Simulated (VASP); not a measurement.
# Si2Ni: energy above the lowest point against volume scale, fitted and tested on a withheld row

System: Si2Ni, 2 Si and 1 Ni in the cell, space group Fm-3m. From the study “Si2Ni: structure and properties in VASP”.

Method: PBE, DFT+U (Ni d 3 eV), zero-moment start; plane waves and PAW (Si, Ni) (VASP 6.6.1). Settings shared by all rows: PAW datasets (Si, Ni), PAW release PBE 64, 9×9×9 k-mesh, ENCUT 400 eV, ISMEAR 0, SIGMA 0.05 eV. No search among competing phases was made, and a listed structure need not be the one stable at ambient conditions. All values are for a static lattice at zero temperature.

Computed values, one withheld:

```csv
volume scale,energy above the lowest point (meV/atom)
0.94,26.57
0.96,11.93
0.98,3.20
1,0.00
1.02,?
1.04,8.10
1.06,18.40
```

Q: Choose a law, fit it, and give the withheld energy above the lowest point (volume scale = 1.02).

**Law.** Energy against volume follows the Birch–Murnaghan form, which is a polynomial in the Eulerian strain: third order, a cubic in t = (V/1)^(−2/3) − 1. In symbols, E = c0 + c1 t + c2 t² + c3 t³, with energy above the lowest point in meV/atom.

**Fit.** Least squares on 6 rows gives c0 = 0.026948, c1 = 47.4024, c2 = 13882.9 and c3 = -774.658.

```csv
volume scale,t,computed,fit,computed − fit
0.94,0.042113,26.57,26.587,-0.017
0.96,0.027588,11.93,11.885,0.045
0.98,0.01356,3.20,3.220,-0.020
1,0,0.00,0.027,-0.027
1.04,-0.025808,8.10,8.064,0.036
1.06,-0.038101,18.40,18.417,-0.017
```

The slope vanishes at t = -0.001707, so the minimum lies at V = 1 × (1 + t)^(−3/2) = 1.003.

**Prediction.** At volume scale = 1.02, t = -0.013115, so the law predicts 1.795 meV/atom. The computed value is 1.84 meV/atom, 0.045 above the prediction. The row lies between fitted rows, so this is an interpolation. The miss is 1.6 times the rms residual of the fit, 0.029.

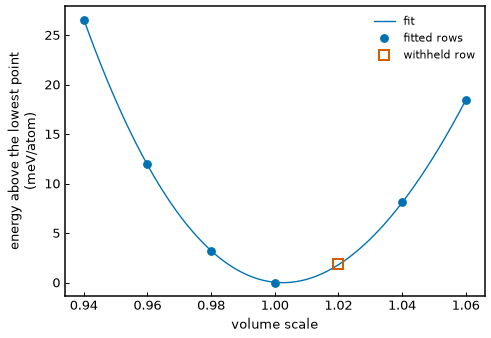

The rows, the fitted law and the withheld row.

Measured cost of this study's runs, whether or not they are used above (VASP, SCF, PBE+U, spin-polarised, Si2Ni, 3 atoms, k-mesh 9×9×9, cutoff 400 eV): 7 runs, 4.4 to 6 s each, on 8 MPI ranks of Intel Xeon 6975P-C (Granite Rapids), shared host.

[Lines on the potential files, build, host, timing and source positions are cut from VASP's logs without a mark.]

[Logs are printed without paths, hosts, clocks, repeated set-up lines and the standing remarks that a program may print on its own settings, such as how far it seeks lower states.]

[Hosts, paths, dates, database ids (printed as entryN), source tags and the programs' standing remarks are cut or masked in the printed files.]

[A measured line is paired with the nearest computed mode of its activity, which favours agreement.]

[In band tables of VASP the shares of atoms and orbitals are scaled to a sum of 1 inside the atoms' spheres.]
